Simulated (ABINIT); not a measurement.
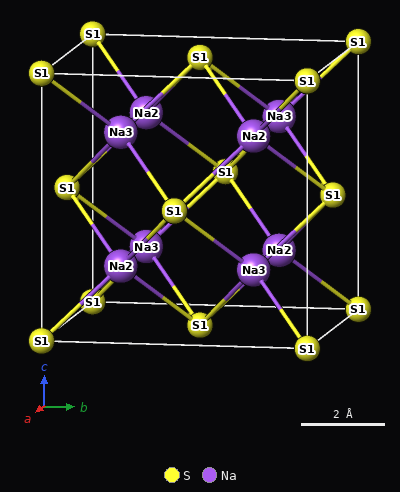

Fig. 1: The input geometry (ball-and-stick view of the cell 4 times as large as that of the calculation, set on its symmetry axes, seen slightly off an axis; atoms are numbered from 1 in the order of the input). Near neighbours in the crystal (not all of them lie inside the picture): S has 8 Na at 2.83 Å; Na has 4 S at 2.83 Å.

Na₂S: effective mass calculation (part 1 of 2)

The run: effective mass calculation of Na₂S (Fm-3m, 3 atoms in the cell). Method and program: Kohn-Sham DFT of a periodic cell, RPBE, PseudoDojo NC SR PBE v0.5 standard, no spin polarisation (ABINIT 10.8.3).

The structure derives from an entry of the Crystallography Open Database.

### Input file
```
# Datasets
ndtset 3

# Pseudopotentials
pp_dirpath "./"
pseudos "S.upf, Na.upf"

# Structure
acell 4.6294280964 4.6294280964 4.6294280964 Angstrom
rprim
     0.0000000000     0.7071067812     0.7071067812
     0.7071067812     0.0000000000     0.7071067812
     0.7071067812     0.7071067812     0.0000000000
ntypat 2
znucl 16 11
natom 3
typat 1 2 2
xred
            0.0            0.0            0.0
            3/4            3/4            3/4
            1/4            1/4            1/4

# Plane-wave basis
ecut 44.0

# Exchange and correlation
ixc 15

# Bands and occupations
occopt 1

# SCF cycle
nstep 80
diemac 6.0

# Output
iomode 3
prteig 0
prtebands 0

# Dataset 1: ground state
kptopt1 1
ngkpt1 5 5 5
nshiftk1 1
shiftk1 0.0 0.0 0.0
nband1 12
tolvrs1 1.0e-14
prtden1 1
prtwf1 0

# Datasets 2 and 3: the band edges
kptopt2 0
nkpt2 1
kpt2
  0.0 0.0 0.0
istwfk2 1*1
nband2 18
getden2 1
kptopt3 0
nkpt3 1
kpt3
  0.0 0.0 0.0
istwfk3 1*1
nband3 18
getden3 1

# Dataset 2: bands at fixed density
iscf2 -2
nbdbuf2 2
tolwfr2 1.0e-20
nstep2 200

# Dataset 3: effective masses
iscf3 -3
getwfk3 2
rfelfd3 2
rfdir3 1 1 1
nqpt3 1
qpt3 0.0 0.0 0.0
tolwfr3 1.0e-20
nbdbuf3 2
nstep3 200
efmas3 1
efmas_bands3 10 13
efmas_calc_dirs3 1
efmas_n_dirs3 5
efmas_dirs3
  1 0 0
  0 1 0
  0 0 1
  1 1 0
  1 1 1
efmas_ntheta3 100
prtwf3 0
prtden3 0
prtpot3 0
```

Command:
```bash
abinit run.abi > log 2>&1
```

### Output
```
.Version 10.8.3 of ABINIT
 DATASET    1 : space group Fm -3 m (#225); Bravais cF (face-center cubic)
================================================================================
 Values of the parameters that define the memory need for DATASET  1.
     intxc =       0    ionmov =       0      iscf =       7    lmnmax =       6
     lnmax =       6     mgfft =      54  mpssoang =       3    mqgrid =    3001
     natom =       3  nloc_mem =       1    nspden =       1   nspinor =       1
    nsppol =       1      nsym =      48    n1xccc =    2501    ntypat =       2
    occopt =       1   xclevel =       2
       mpw =        6623          nfft =      157464          nkpt =          10
================================================================================
================================================================================

 DATASET    2 : space group Fm -3 m (#225); Bravais cF (face-center cubic)
================================================================================
 Values of the parameters that define the memory need for DATASET  2.
     intxc =       0    ionmov =       0      iscf =      -2    lmnmax =       6
     lnmax =       6     mgfft =      54  mpssoang =       3    mqgrid =    3001
     natom =       3  nloc_mem =       1    nspden =       1   nspinor =       1
    nsppol =       1      nsym =      48    n1xccc =    2501    ntypat =       2
    occopt =       1   xclevel =       2
       mpw =        6615          nfft =      157464          nkpt =           1
================================================================================
================================================================================

 DATASET    3 : space group Fm -3 m (#225); Bravais cF (face-center cubic)
================================================================================
 Values of the parameters that define the memory need for DATASET  3 (RF).
     intxc =       0      iscf =      -3    lmnmax =      18     lnmax =       6
     mgfft =      54  mpssoang =       3    mqgrid =    3001     natom =       3
  nloc_mem =       1    nspden =       1   nspinor =       1    nsppol =       1
      nsym =      48    n1xccc =    2501    ntypat =       2    occopt =       1
   xclevel =       2
      nfft =      157464          nkpt =           1
================================================================================
================================================================================

--------------------------------------------------------------------------------
------------- Echo of variables that govern the present computation ------------
--------------------------------------------------------------------------------
 -outvars: echo values of preprocessed input variables --------
            acell      8.7483512218E+00  8.7483512218E+00  8.7483512218E+00 Bohr
              amu      3.20660000E+01  2.29897680E+01
           diemac      6.00000000E+00
             ecut      4.40000000E+01 Hartree
           getden1          0
           getden2          1
           getden3          1
           getwfk1          0
           getwfk2          0
           getwfk3          2
             iscf1          7
             iscf2         -2
             iscf3         -3
              ixc          15
           jdtset        1    2    3
           kptopt1          1
           kptopt2          0
           kptopt3          0
         kptrlatt        5    0    0      0    5    0      0    0    5
          kptrlen1     4.37417561E+01
          kptrlen2     3.00000000E+01
          kptrlen3     3.00000000E+01
            natom           3
            nband1         12
            nband2         18
            nband3         18
           nbdbuf1          0
           nbdbuf2          2
           nbdbuf3          2
           ndtset           3
            ngfft          54      54      54
             nkpt1         10
             nkpt2          1
             nkpt3          1
             nqpt1          0
             nqpt2          0
             nqpt3          1
            nstep1         80
            nstep2        200
            nstep3        200
             nsym          48
           ntypat           2
        optdriver1          0
        optdriver2          0
        optdriver3          1
           prtden1          1
           prtden2          1
           prtden3          0
        prtebands           0
           prteig           0
            prtwf1          0
            prtwf2          1
            prtwf3          0
           rfelfd1          0
           rfelfd2          0
           rfelfd3          2
            rprim      0.0000000000E+00  7.0710678120E-01  7.0710678120E-01
                       7.0710678120E-01  0.0000000000E+00  7.0710678120E-01
                       7.0710678120E-01  7.0710678120E-01  0.0000000000E+00
           shiftk1     0.00000000E+00  0.00000000E+00  0.00000000E+00
           shiftk2     5.00000000E-01  5.00000000E-01  5.00000000E-01
           shiftk3     5.00000000E-01  5.00000000E-01  5.00000000E-01
          spgroup         225
           tolvrs1     1.00000000E-14
           tolvrs2     0.00000000E+00
           tolvrs3     0.00000000E+00
           tolwfr1     0.00000000E+00
           tolwfr2     1.00000000E-20
           tolwfr3     1.00000000E-20
            typat      1  2  2
           useylm1          0
           useylm2          0
           useylm3          1
           xangst      0.0000000000E+00  0.0000000000E+00  0.0000000000E+00
                       4.9102500001E+00  4.9102500001E+00  4.9102500001E+00
                       1.6367500000E+00  1.6367500000E+00  1.6367500000E+00
            xcart      0.0000000000E+00  0.0000000000E+00  0.0000000000E+00
                       9.2790277099E+00  9.2790277099E+00  9.2790277099E+00
                       3.0930092366E+00  3.0930092366E+00  3.0930092366E+00
             xred      0.0000000000E+00  0.0000000000E+00  0.0000000000E+00
                       7.5000000000E-01  7.5000000000E-01  7.5000000000E-01
                       2.5000000000E-01  2.5000000000E-01  2.5000000000E-01
            znucl       16.00000   11.00000

================================================================================

 chkinp: Checking input parameters for consistency, jdtset=   1.

 chkinp: Checking input parameters for consistency, jdtset=   2.

 chkinp: Checking input parameters for consistency, jdtset=   3.

================================================================================
== DATASET  1 ==================================================================

--- !DatasetInfo
iteration_state: {dtset: 1, }
dimensions: {natom: 3, nkpt: 10, mband: 12, nsppol: 1, nspinor: 1, nspden: 1, mpw: 6623, }
cutoff_energies: {ecut:  44.0, pawecutdg:  -1.0, }
electrons: {nelect:   2.40000000E+01, charge:   0.00000000E+00, occopt:   1.00000000E+00, tsmear:   1.00000000E-02, }
meta: {optdriver: 0, ionmov: 0, optcell: 0, iscf: 7, paral_kgb: 0, }
...

 Exchange-correlation functional for the present dataset will be:
  GGA: RPBE functional - ixc=15
  Hammer, L. B. Hansen, and J. K. Norskov, PRB 59, 7413 (1999)

 Real(R)+Recip(G) space primitive vectors, cartesian coordinates (Bohr,Bohr^-1):
 R(1)=  0.0000000  6.1860185  6.1860185  G(1)= -0.0808274  0.0808274  0.0808274
 R(2)=  6.1860185  0.0000000  6.1860185  G(2)=  0.0808274 -0.0808274  0.0808274
 R(3)=  6.1860185  6.1860185  0.0000000  G(3)=  0.0808274  0.0808274 -0.0808274
 Unit cell volume ucvol=  4.7343857E+02 bohr^3
 Angles (23,13,12)=  6.00000000E+01  6.00000000E+01  6.00000000E+01 degrees

 getcut: wavevector=  0.0000  0.0000  0.0000  ngfft=  54  54  54
         ecut(hartree)=     44.000   => boxcut(ratio)=   2.06788

--- Pseudopotential description ------------------------------------------------
- pspini: atom type   1  psp file is ./S.upf
  16.00000   6.00000  220131                  znucl, zion, pspdat
12 -101130 2 -1 1148                          pspcod,pspxc,lmax,lloc,mmax
     nproj     2     2     2

- pspini: atom type   2  psp file is ./Na.upf
  11.00000   9.00000  171031                  znucl, zion, pspdat
12 -101130 1 -1 1992                          pspcod,pspxc,lmax,lloc,mmax
     nproj     2     2     0

   6.66323478E+02                                ecore*ucvol(ha*bohr**3)
--------------------------------------------------------------------------------

================================================================================

--- !BeginCycle
iteration_state: {dtset: 1, }
solver: {iscf: 7, nstep: 80, nline: 4, wfoptalg: 0, }
tolerances: {tolvrs: 1.00E-14, }
...

     iter   Etot(hartree)      deltaE(h)  residm     vres2
 ETOT  1  -101.84732581033    -1.018E+02 7.488E-01 1.526E+02
 ETOT  2  -102.65048738086    -8.032E-01 8.084E-04 1.647E+02
 ETOT  3  -102.65615446274    -5.667E-03 5.489E-06 5.247E+01
 ETOT  4  -102.65738646079    -1.232E-03 1.235E-06 1.141E+01
 ETOT  5  -102.65790687946    -5.204E-04 7.600E-07 4.504E-01
 ETOT  6  -102.65791393182    -7.052E-06 1.762E-08 8.032E-02
 ETOT  7  -102.65791578993    -1.858E-06 1.494E-08 2.014E-02
 ETOT  8  -102.65791677166    -9.817E-07 2.061E-09 4.299E-04
 ETOT  9  -102.65791680252    -3.087E-08 1.699E-10 8.386E-05
 ETOT 10  -102.65791680798    -5.459E-09 1.862E-11 4.547E-07
 ETOT 11  -102.65791680801    -2.913E-11 1.098E-13 3.562E-09
 ETOT 12  -102.65791680801     3.723E-12 7.227E-16 1.417E-10
 ETOT 13  -102.65791680800     6.054E-12 8.200E-18 3.467E-12
 ETOT 14  -102.65791680801    -1.218E-11 4.740E-19 2.856E-14
 ETOT 15  -102.65791680802    -4.633E-12 5.068E-21 2.056E-15

 At SCF step   15       vres2   =  2.06E-15 < tolvrs=  1.00E-14 =>converged.

 Cartesian components of stress tensor (hartree/bohr^3)
  sigma(1 1)= -5.67202144E-05  sigma(3 2)=  0.00000000E+00
  sigma(2 2)= -5.67202144E-05  sigma(3 1)=  0.00000000E+00
  sigma(3 3)= -5.67202144E-05  sigma(2 1)=  0.00000000E+00

--- !ResultsGS
iteration_state: {dtset: 1, }
comment   : Summary of ground state results
lattice_vectors:
- [  0.0000000,   6.1860185,   6.1860185, ]
- [  6.1860185,   0.0000000,   6.1860185, ]
- [  6.1860185,   6.1860185,   0.0000000, ]
lattice_lengths: [   8.74835,    8.74835,    8.74835, ]
lattice_angles: [ 60.000,  60.000,  60.000, ] # degrees, (23, 13, 12)
lattice_volume:   4.7343857E+02
convergence: {deltae: -4.633E-12, res2:  2.056E-15, residm:  5.068E-21, diffor: null, }
etotal    :  -1.02657917E+02
entropy   :   0.00000000E+00
fermie    :   1.82572772E-02
cartesian_stress_tensor: # hartree/bohr^3
- [ -5.67202144E-05,   0.00000000E+00,   0.00000000E+00, ]
- [  0.00000000E+00,  -5.67202144E-05,   0.00000000E+00, ]
- [  0.00000000E+00,   0.00000000E+00,  -5.67202144E-05, ]
pressure_GPa:   1.6688E+00
xred      :
- [  0.0000E+00,   0.0000E+00,   0.0000E+00,  S]
- [  7.5000E-01,   7.5000E-01,   7.5000E-01, Na]
- [  2.5000E-01,   2.5000E-01,   2.5000E-01, Na]
cartesian_forces: # hartree/bohr
- [ -3.40061881E-31,  -1.70030941E-31,   6.23446783E-31, ]
- [  6.80123763E-31,   3.40061881E-31,  -1.24689357E-30, ]
- [ -3.40061881E-31,  -1.70030941E-31,   6.23446783E-31, ]
force_length_stats: {min:   7.30231809E-31, max:   1.46046362E-30, mean:   9.73642412E-31, }
...

 Integrated electronic density in atomic spheres:
 ------------------------------------------------
 Atom  Sphere_radius  Integrated_density
    1        2.00000          3.89881203
    2        2.00000          7.95235357
    3        2.00000          7.95235357
================================================================================

 ----iterations are completed or convergence reached----

 Mean square residual over all n,k,spin=   16.728E-22; max=  50.680E-22
 reduced coordinates (array xred) for    3 atoms
       0.000000000000      0.000000000000      0.000000000000
       0.750000000000      0.750000000000      0.750000000000
       0.250000000000      0.250000000000      0.250000000000
 rms dE/dt=  4.5713E-30; max dE/dt=  8.4145E-30; dE/dt below (all hartree)
    1       0.000000000000      0.000000000000      0.000000000000
    2       0.000000000000      0.000000000000     -0.000000000000
    3       0.000000000000      0.000000000000      0.000000000000

 cartesian coordinates (angstrom) at end:
    1      0.00000000000000     0.00000000000000     0.00000000000000
    2      4.91025000006337     4.91025000006337     4.91025000006337
    3      1.63675000002112     1.63675000002112     1.63675000002112

 cartesian forces (hartree/bohr) at end:
    1     -0.00000000000000    -0.00000000000000     0.00000000000000
    2      0.00000000000000     0.00000000000000    -0.00000000000000
    3     -0.00000000000000    -0.00000000000000     0.00000000000000
 frms,max,avg= 5.9623178E-31 1.2468936E-30   0.000E+00  0.000E+00  0.000E+00 h/b

 cartesian forces (eV/Angstrom) at end:
    1     -0.00000000000000    -0.00000000000000     0.00000000000000
    2      0.00000000000000     0.00000000000000    -0.00000000000000
    3     -0.00000000000000    -0.00000000000000     0.00000000000000
 frms,max,avg= 3.0659471E-29 6.4117845E-29   0.000E+00  0.000E+00  0.000E+00 e/A
 length scales=  8.748351221779  8.748351221779  8.748351221779 bohr
              =  4.629428096400  4.629428096400  4.629428096400 angstroms
 Fermi (or HOMO) energy (hartree) =   0.01826   Average Vxc (hartree)=  -0.27570
 Eigenvalues (hartree) for nkpt=  10  k points:
 kpt#   1, nband= 12, wtk=  0.00800, kpt=  0.0000  0.0000  0.0000 (reduced coord)
  -1.83342   -1.83301   -0.80367   -0.80367   -0.80367   -0.80181   -0.80181   -0.80181
  -0.35368    0.01826    0.01826    0.01826
 prteigrs : prtvol=0 or 1, do not print more k-points.

--- !EnergyTerms
iteration_state     : {dtset: 1, }
comment             : Components of total free energy in Hartree
kinetic             :  5.97883170887062E+01
hartree             :  3.95047471296901E+01
xc                  : -1.71091184452098E+01
Ewald energy        : -5.08225764676477E+01
psp_core            :  1.40741275365567E+00
local_psp           : -1.07181708303956E+02
non_local_psp       : -2.82449905632566E+01
total_energy        : -1.02657916808018E+02
total_energy_eV     : -2.79346422547076E+03
band_energy         : -1.76886780523600E+01
...

 Cartesian components of stress tensor (hartree/bohr^3)
  sigma(1 1)= -5.67202144E-05  sigma(3 2)=  0.00000000E+00
  sigma(2 2)= -5.67202144E-05  sigma(3 1)=  0.00000000E+00
  sigma(3 3)= -5.67202144E-05  sigma(2 1)=  0.00000000E+00

-Cartesian components of stress tensor (GPa)         [Pressure=  1.6688E+00 GPa]
- sigma(1 1)= -1.66876632E+00  sigma(3 2)=  0.00000000E+00
- sigma(2 2)= -1.66876632E+00  sigma(3 1)=  0.00000000E+00
- sigma(3 3)= -1.66876632E+00  sigma(2 1)=  0.00000000E+00

================================================================================
== DATASET  2 ==================================================================

--- !DatasetInfo
iteration_state: {dtset: 2, }
dimensions: {natom: 3, nkpt: 1, mband: 18, nsppol: 1, nspinor: 1, nspden: 1, mpw: 6615, }
cutoff_energies: {ecut:  44.0, pawecutdg:  -1.0, }
electrons: {nelect:   2.40000000E+01, charge:   0.00000000E+00, occopt:   1.00000000E+00, tsmear:   1.00000000E-02, }
meta: {optdriver: 0, ionmov: 0, optcell: 0, iscf: -2, paral_kgb: 0, }
...

 mkfilename : getden/=0, take file _DEN from output of DATASET   1.
```

Run time: the ABINIT run behind this (3 atoms in its input) took 46 s of wall time on one thread of Arm Neoverse V2. The host was shared with other jobs, which can slow a run.
